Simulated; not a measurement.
# TlBr: infrared lines

TlBr in the cubic space group Fm3̄m, with a = 6.422 Å. Zone-centre modes computed with LDA by linear response, at the computed lattice constants. Each line is drawn with a width of 4 cm⁻¹, chosen for the plot; the lines are those of transverse modes, and the longitudinal ones of polar modes lie higher.

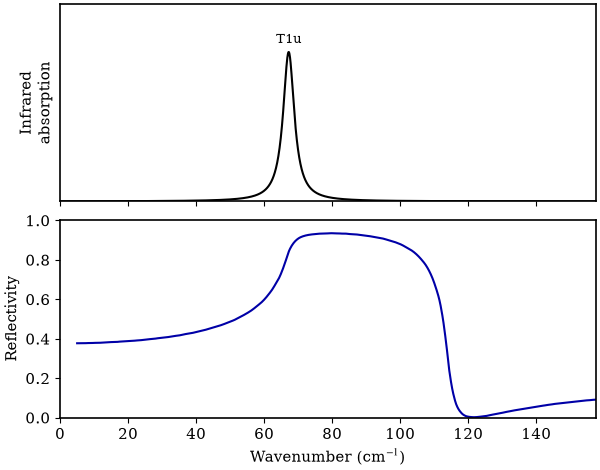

With two atoms in the primitive cell there are 3 optical modes. The two transverse ones lie at 67.2 cm⁻¹; the longitudinal one is lifted by its electric field. The vibrations raise the dielectric constant from 6.01 (electrons alone) to 17.38. By the Lyddane–Sachs–Teller relation the longitudinal partner of the single infrared mode then lies at 114 cm⁻¹. More than 80 % of the light is reflected from about 65 to 105 cm⁻¹: the reststrahlen band. The reflectivity treats each mode as an oscillator whose damping is assumed to be 2 % of its frequency.

TlBr normally takes another structure (Pm3̄m).

Run time: 14 s on 2 threads of Arm Neoverse V2, shared host (DFPT phonons, LDA, TlBr, 2 atoms, k-mesh 6×6×6, cutoff 420 eV).
